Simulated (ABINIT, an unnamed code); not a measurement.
## TlBr (Pm-3m): modes at Γ and the response to a field

Which modes does TlBr (Pm-3m) have at the zone centre?

Calculated with ABINIT 10.8.3; DFT LDA, scalar-relativistic, plane waves, PseudoDojo norm-conserving pseudopotentials.

### 1. Set-up

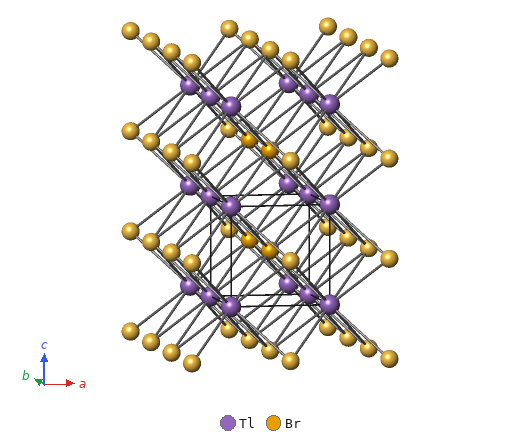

The starting structure, seen slightly off an axis (thallium purple, bromine orange). 1×2×2 cells are drawn. Some periodic images of atoms are drawn too.

### 2. Relaxation

The harmonic expansion needs vanishing forces, and a free crystal bears no stress, so cell and atoms are brought to rest. Stress is more sensitive to the basis than forces are: the last 3 Ha under the cutoff are smoothed with ecutsm, and the cutoff is raised above that of the later runs.

The starting cell comes from a relaxation made beforehand in the unnamed code (LDA, PseudoDojo NC).

relax.abi reads:

```
# relaxation
ionmov 2
optcell 2
dilatmx 1.08
ntime 40
tolmxf 1.0d-05
tolvrs 1.0d-14
prtwf 0
prtden 0
chksymtnons 0

# basis, mesh and filling
ecut 34.0
ecutsm 3.0
ngkpt 6 6 6
nshiftk 1
shiftk 0.0 0.0 0.0
istwfk *1
occopt 1
nband 10
nstep 100
diemac 9.0
prtebands 0
prtgsr 0
useylm 1

# cell and atoms
acell 7.254511368 7.254511368 7.254511368
rprim 
    1.0 0.0 0.0
    0.0 1.0 0.0
    0.0 0.0 1.0
ntypat 2
znucl 81 35
natom 2
typat 1 2
xred 
    0.0 0.0 0.0
    0.5 0.5 0.5
pp_dirpath "./pseudo"
pseudos "Tl.upf, Br.upf"
```

Command:

```
> OMP_NUM_THREADS=1 mpirun -n 2 abinit relax.abi > relax.log
```

Numbers of over 12 decimals in the logs are rounded to 6 here.

relax.abo, the main output file:

```text
[banners, grids, parts of the stress and lines that vanish by symmetry left out]
- input  file    -> relax.abi
- output file    -> relax.abo
- root for input  files -> relaxi
[...]
Symmetries : space group Pm -3 m (#221); Bravais cP (primitive cubic)
[...]
mpw =        4632          nfft =       91125          nkpt =          20
[...]
== DATASET  1 ==================================================================
[...]
cutoff_energies: {ecut:  34.0, pawecutdg:  -1.0, }
[...]
ETOT  1  -74.791155045421    -7.479E+01 4.958E-01 2.722E+03
 ETOT  2  -76.059172362198    -1.268E+00 2.222E-01 3.751E+03
 ETOT  3  -76.461702727149    -4.025E-01 5.198E-02 4.470E+02
 ETOT  4  -76.481157483478    -1.945E-02 4.858E-04 2.992E+02
 ETOT  5  -76.507273045010    -2.612E-02 5.650E-04 5.357E+01
[...]
ETOT 15  -76.512694741058    -1.648E-12 1.258E-12 8.807E-13
 ETOT 16  -76.512694741056     2.117E-12 5.831E-14 2.809E-15
 At SCF step   16       vres2   =  2.81E-15 < tolvrs=  1.00E-14 =>converged.
[...]
sigma(1 1)=  8.66965259E-08  sigma(3 2)=  0.00000000E+00
  sigma(2 2)=  8.66965259E-08  sigma(3 1)=  0.00000000E+00
  sigma(3 3)=  8.66965259E-08  sigma(2 1)=  0.00000000E+00
[...]
convergence: {deltae:  2.117E-12, res2:  2.809E-15, residm:  5.831E-14, diffor: null, }
etotal    :  -7.65126947E+01
[...]
At Broyd/MD step   1, gradients are converged :
[...]
sigma(1 1)=  8.66965259E-08  sigma(3 2)=  0.00000000E+00
  sigma(2 2)=  8.66965259E-08  sigma(3 1)=  0.00000000E+00
  sigma(3 3)=  8.66965259E-08  sigma(2 1)=  0.00000000E+00
[...]
- sigma(1 1)=  2.55069985E-03  sigma(3 2)=  0.00000000E+00
- sigma(2 2)=  2.55069985E-03  sigma(3 1)=  0.00000000E+00
- sigma(3 3)=  2.55069985E-03  sigma(2 1)=  0.00000000E+00
[...]
fcart     -0.0000000000E+00 -0.0000000000E+00 -0.0000000000E+00
           strten      8.6696525866E-08  8.6696525870E-08  8.6696525871E-08
================================================================================

[key lines of the parts left out:]
pressure_GPa:  -2.5507E-03
Total energy (etotal) [Ha]= -7.65126947410561E+01
```

Run time: 41 s. Hardware: 2 MPI ranks of Arm Neoverse N1, shared host; 80 s of CPU time.

Little changed from the start: no atom moved by 0.005 Å and no cell edge by 0.1 %.

This step gave:

| Quantity | Value |
| --- | --- |
| volume per atom | 28.29 Å³ |
| pressure | -0.002551 GPa |

### 3. Self-consistent run for the response

The response is built on these wavefunctions, so the potential is converged far more tightly than an energy would need. The mesh is shifted off Γ, since shifted meshes converge sums over the zone faster.

gs.abi reads:

```
# ground state
tolvrs 1.0d-16
prtden 1
prtwf 1

# basis, mesh and filling
ecut 27.0
ngkpt 6 6 6
nshiftk 1
shiftk 0.5 0.5 0.5
istwfk *1
occopt 1
nband 10
nstep 100
diemac 9.0
prtebands 0
prtgsr 0
useylm 1

# cell and atoms
acell 7.254511368 7.254511368 7.254511368
rprim 
    1.0 0.0 0.0
    0.0 1.0 0.0
    0.0 0.0 1.0
ntypat 2
znucl 81 35
natom 2
typat 1 2
xred 
    0.0 0.0 0.0
    0.5 0.5 0.5
pp_dirpath "./pseudo"
pseudos "Tl.upf, Br.upf"
```

Command:

```
> OMP_NUM_THREADS=1 mpirun -n 2 abinit gs.abi > gs.log
```

gs.abo, the main output file:

```text
[banners, grids, parts of the stress and lines that vanish by symmetry left out]
- input  file    -> gs.abi
- output file    -> gs.abo
- root for input  files -> gsi
[...]
Symmetries : space group Pm -3 m (#221); Bravais cP (primitive cubic)
[...]
mpw =        2577          nfft =       46656          nkpt =          10
[...]
== DATASET  1 ==================================================================
[...]
cutoff_energies: {ecut:  27.0, pawecutdg:  -1.0, }
[...]
ETOT  1  -75.156307708293    -7.516E+01 5.007E-01 9.600E+02
 ETOT  2  -76.222765699265    -1.066E+00 9.684E-02 1.213E+03
 ETOT  3  -76.481977530001    -2.592E-01 5.468E-03 1.429E+02
 ETOT  4  -76.496721389136    -1.474E-02 9.558E-05 7.935E+01
 ETOT  5  -76.509982877103    -1.326E-02 1.374E-04 1.305E+01
[...]
ETOT 16  -76.512623322563     1.137E-13 1.023E-19 2.127E-15
 ETOT 17  -76.512623322563     4.547E-13 1.224E-20 3.610E-18
 At SCF step   17       vres2   =  3.61E-18 < tolvrs=  1.00E-16 =>converged.
[...]
sigma(1 1)=  4.83284415E-06  sigma(3 2)=  0.00000000E+00
  sigma(2 2)=  4.83284415E-06  sigma(3 1)=  0.00000000E+00
  sigma(3 3)=  4.83284415E-06  sigma(2 1)=  0.00000000E+00
[...]
convergence: {deltae:  4.547E-13, res2:  3.610E-18, residm:  1.224E-20, diffor: null, }
etotal    :  -7.65126233E+01
[...]
sigma(1 1)=  4.83284415E-06  sigma(3 2)=  0.00000000E+00
  sigma(2 2)=  4.83284415E-06  sigma(3 1)=  0.00000000E+00
  sigma(3 3)=  4.83284415E-06  sigma(2 1)=  0.00000000E+00
[...]
- sigma(1 1)=  1.42187184E-01  sigma(3 2)=  0.00000000E+00
- sigma(2 2)=  1.42187184E-01  sigma(3 1)=  0.00000000E+00
- sigma(3 3)=  1.42187184E-01  sigma(2 1)=  0.00000000E+00
[...]
fcart     -0.0000000000E+00 -0.0000000000E+00 -0.0000000000E+00
           strten      4.8328441500E-06  4.8328441500E-06  4.8328441500E-06
================================================================================

[key lines of the parts left out:]
pressure_GPa:  -1.4219E-01
```

The job ended after 12 s (2 MPI ranks).

This step gave:

```
pressure : -0.1422 GPa
```

The cell stands at -0.14 GPa: the relaxation ran with a smoothed and higher cutoff and on another k mesh.

### 4. The gap at rest

Empty bands on the ground state's density check that the gap assumed so far is there in this cell.

gap.abi reads:

```
# empty bands on the ground state's density
iscf -2
getden_filepath "gso_DEN"
tolwfr 1.0d-12
nbdbuf 2
prtwf 0

# basis, mesh and filling
ecut 27.0
ngkpt 6 6 6
nshiftk 1
shiftk 0.0 0.0 0.0
istwfk *1
occopt 1
nband 14
nstep 100
diemac 9.0
prtebands 0
prtgsr 0
useylm 1

# cell and atoms
acell 7.254511368 7.254511368 7.254511368
rprim 
    1.0 0.0 0.0
    0.0 1.0 0.0
    0.0 0.0 1.0
ntypat 2
znucl 81 35
natom 2
typat 1 2
xred 
    0.0 0.0 0.0
    0.5 0.5 0.5
pp_dirpath "./pseudo"
pseudos "Tl.upf, Br.upf"
```

Command:

```
> OMP_NUM_THREADS=1 mpirun -n 2 abinit gap.abi > gap.log
```

gap.abo, the main output file:

```text
[banners, grids, parts of the stress and lines that vanish by symmetry left out]
- input  file    -> gap.abi
- output file    -> gap.abo
- root for input  files -> gapi
[...]
Symmetries : space group Pm -3 m (#221); Bravais cP (primitive cubic)
[...]
mpw =        2572          nfft =       46656          nkpt =          20
[...]
== DATASET  1 ==================================================================
[...]
cutoff_energies: {ecut:  27.0, pawecutdg:  -1.0, }
[...]
-outvars: echo values of variables after computation
            acell      7.2545113680E+00  7.2545113680E+00  7.2545113680E+00 Bohr
================================================================================
```

Elapsed: 12 s, on 2 MPI ranks; 23 s of CPU time.

Numbers from this step:

```yaml
gap_on_the_k_mesh: 1.371 eV
```

In this cell the gap on the mesh is 1.4 eV, direct, so fixed occupations hold.

### 5. Linear response at Γ

The derivative of the wavefunctions by k comes first, since the response to a field is built on it; then the field and the displacements that symmetry doesn't supply are solved at q = 0.

It reads the wavefunctions written in step 3.

dfpt_gamma.abi reads:

```
ndtset 2

# common to the responses
getwfk_filepath "gso_WFK"
kptopt 2
nqpt 1
qpt 0.0 0.0 0.0
asr 0
chneut 0

# d/dk
rfelfd1 2
rfdir1 1 1 1
iscf1 -3
tolwfr1 1.0d-20

# displacements, field
rfphon2 1
rfatpol2 1 2
rfdir2 1 1 1
rfelfd2 3
getddk2 1
tolvrs2 1.0d-10
prtwf2 0

# basis, mesh and filling
ecut 27.0
ngkpt 6 6 6
nshiftk 1
shiftk 0.5 0.5 0.5
istwfk *1
occopt 1
nband 10
nstep 100
diemac 9.0
prtebands 0
prtgsr 0
useylm 1

# cell and atoms
acell 7.254511368 7.254511368 7.254511368
rprim 
    1.0 0.0 0.0
    0.0 1.0 0.0
    0.0 0.0 1.0
ntypat 2
znucl 81 35
natom 2
typat 1 2
xred 
    0.0 0.0 0.0
    0.5 0.5 0.5
pp_dirpath "./pseudo"
pseudos "Tl.upf, Br.upf"
```

Command:

```
> OMP_NUM_THREADS=1 mpirun -n 2 abinit dfpt_gamma.abi > dfpt_gamma.log
```

dfpt_gamma.abo, the main output file:

```text
[banners, grids, parts of the stress and lines that vanish by symmetry left out]
- input  file    -> dfpt_gamma.abi
- output file    -> dfpt_gamma.abo
- root for input  files -> dfpt_gammai
[...]
DATASET    1 : space group Pm -3 m (#221); Bravais cP (primitive cubic)
[...]
nfft =       46656          nkpt =         108
[...]
DATASET    2 : space group Pm -3 m (#221); Bravais cP (primitive cubic)
[...]
nfft =       46656          nkpt =         108
[...]
== DATASET  1 ==================================================================
[...]
cutoff_energies: {ecut:  27.0, pawecutdg:  -1.0, }
[...]
- 35.00000   7.00000  180309                  znucl, zion, pspdat
[...]
Perturbation : derivative vs k along direction   1
[...]
-ETOT  1  -27.438410323114     -2.744E+01 1.283E-01 0.000E+00
 ETOT  2  -27.495982836077     -5.757E-02 3.544E-03 0.000E+00
 ETOT  3  -27.496581086374     -5.983E-04 5.434E-05 0.000E+00
 ETOT  4  -27.496592990535     -1.190E-05 2.115E-06 0.000E+00
 ETOT  5  -27.496593298867     -3.083E-07 5.541E-08 0.000E+00
[...]
At SCF step   15   max residual=  9.92E-21 < tolwfr=  1.00E-20 =>converged.
[...]
Perturbation : derivative vs k along direction   2
[...]
-ETOT  1  -27.438146376262     -2.744E+01 1.283E-01 0.000E+00
[...]
At SCF step   15   max residual=  9.92E-21 < tolwfr=  1.00E-20 =>converged.
[...]
Perturbation : derivative vs k along direction   3
[...]
-ETOT  1  -27.438410215243     -2.744E+01 1.283E-01 0.000E+00
[...]
At SCF step   15   max residual=  9.92E-21 < tolwfr=  1.00E-20 =>converged.
[...]
1        1       1.3884195354    0.0000000000
     1        2       0.0000000000    0.0000000000
     1        3       0.0000000000    0.0000000000
     2        1       0.0000000000    0.0000000000
     2        2       1.3884195354   -0.0000000000
     2        3       0.0000000000    0.0000000000
     3        1       0.0000000000    0.0000000000
     3        2       0.0000000000    0.0000000000
     3        3       1.3884195353   -0.0000000000
[...]
== DATASET  2 ==================================================================
[...]
cutoff_energies: {ecut:  27.0, pawecutdg:  -1.0, }
[...]
Perturbation : displacement of atom   1   along direction   1
[...]
-ETOT  1   3.850710     -8.202E+03 1.515E+01 1.623E+01
[...]
At SCF step   10       vres2   =  9.75E-11 < tolvrs=  1.00E-10 =>converged.
[...]
Perturbation : displacement of atom   2   along direction   1
[...]
-ETOT  1  0.677851     -4.503E+02 2.220E+00 8.751E+01
[...]
At SCF step   10       vres2   =  1.90E-12 < tolvrs=  1.00E-10 =>converged.
[...]
Perturbation : homogeneous electric field along direction   1
[...]
-ETOT  1  -111.92483332817     -1.119E+02 9.258E+00 3.495E+04
[...]
ETOT  9  -139.59224560609     -4.950E-10 2.078E-10 5.625E-09
 ETOT 10  -139.59224560611     -2.044E-11 7.711E-12 9.740E-11
 At SCF step   10       vres2   =  9.74E-11 < tolvrs=  1.00E-10 =>converged.
[...]
Dielectric tensor, in cartesian coordinates,
[...]
1    4   1    4         7.1249599320        -0.0000000000
   1    4   2    4        -0.0000000000        -0.0000000000
   1    4   3    4        -0.0000000000        -0.0000000000
   2    4   1    4        -0.0000000000        -0.0000000000
   2    4   2    4         7.1249599320        -0.0000000000
   2    4   3    4        -0.0000000000        -0.0000000000
   3    4   1    4        -0.0000000000        -0.0000000000
   3    4   2    4        -0.0000000000        -0.0000000000
   3    4   3    4         7.1249599320        -0.0000000000
  Effective charges, in cartesian coordinates,
[...]
1    1   1    4         2.2326630608         0.0000000000
   2    1   1    4         0.0000000000         0.0000000000
   3    1   1    4         0.0000000000         0.0000000000
   1    2   1    4        -2.2310557545         0.0000000000
   2    2   1    4         0.0000000000         0.0000000000
[...]
Effective charges, in cartesian coordinates,
[...]
2    4   1    2         0.0000000000         0.0000000000
   3    4   1    2         0.0000000000         0.0000000000
   1    4   2    2         0.0000000000         0.0000000000
   2    4   2    2        -2.2310553344         0.0000000000
   3    4   2    2         0.0000000000         0.0000000000
   1    4   3    2         0.0000000000         0.0000000000
   2    4   3    2         0.0000000000         0.0000000000
   3    4   3    2        -2.2310553344         0.0000000000
  Phonon wavevector (reduced coordinates) :  0.00000  0.00000  0.00000
 Phonon energies in Hartree :
[...]
Phonon frequencies in cm-1    :
-  2.311052E-01  2.311055E-01  2.311060E-01  4.794328E+01  4.794328E+01
-  4.794328E+01
  Phonon at Gamma, with non-analyticity in the
[...]
Phonon energies in Hartree :
[...]
Phonon frequencies in cm-1    :
-  2.311052E-01  2.311055E-01  2.315246E-01  4.794328E+01  4.794328E+01
-  1.134908E+02
  Phonon at Gamma, with non-analyticity in the
[...]
Phonon energies in Hartree :
[...]
Phonon frequencies in cm-1    :
-  2.311052E-01  2.311060E-01  2.315240E-01  4.794328E+01  4.794328E+01
-  1.134908E+02
  Phonon at Gamma, with non-analyticity in the
[...]
Phonon energies in Hartree :
[...]
Phonon frequencies in cm-1    :
-  2.311055E-01  2.311060E-01  2.315238E-01  4.794328E+01  4.794328E+01
-  1.134908E+02
[...]
fcart2     0.0000000000E+00  0.0000000000E+00  0.0000000000E+00
           strten2     0.0000000000E+00  0.0000000000E+00  0.0000000000E+00
================================================================================
```

Run time: 5 min. Hardware: 2 MPI ranks.

Read from the output:

```yaml
miss_of_the_charge_sum_rule: 0.001607 e
largest_acoustic_frequency_at_the_zone_centre_before_the_sum_rule: 0.23 cm⁻¹
highest_optical_zone_centre_mode_no_lo_to_term: 47.94 cm⁻¹
lowest_optical_zone_centre_mode: 47.94 cm⁻¹
mean_high_frequency_dielectric_constant: 7.125
largest_born_charge_in_size_third_of_the_trace: 2.233 e
```

Born charge (rows field, columns displacement), before the sum rule (e), principal values of the symmetric part by kind of site:

```
atom  atoms with these values    low  middle   high   mean
 Tl1                        1   2.23    2.23   2.23   2.23
 Br2                        1  -2.23   -2.23  -2.23  -2.23
```

In full for Tl1:

```
2.23 0.00 0.00
0.00 2.23 0.00
0.00 0.00 2.23
```

High-frequency dielectric tensor:

```
7.12 0.00 0.00
0.00 7.12 0.00
0.00 0.00 7.12
```

The acoustic modes at Γ come out as far as 0.2 cm⁻¹ from zero, where they should vanish, a small numerical error; the Born charges miss their sum rule by 0.0016 e, which is good.

(Part 1 of 3 ends here.)

[Host names and launcher messages were left out of these logs when they were recorded.]

[Logs are printed without paths, hosts, clocks, repeated set-up lines and the standing remarks that a program may print on its own settings, such as how far it seeks lower states.]

[Hosts, paths, dates, database ids (printed as entryN), source tags and the programs' standing remarks are cut or masked in the printed files.]
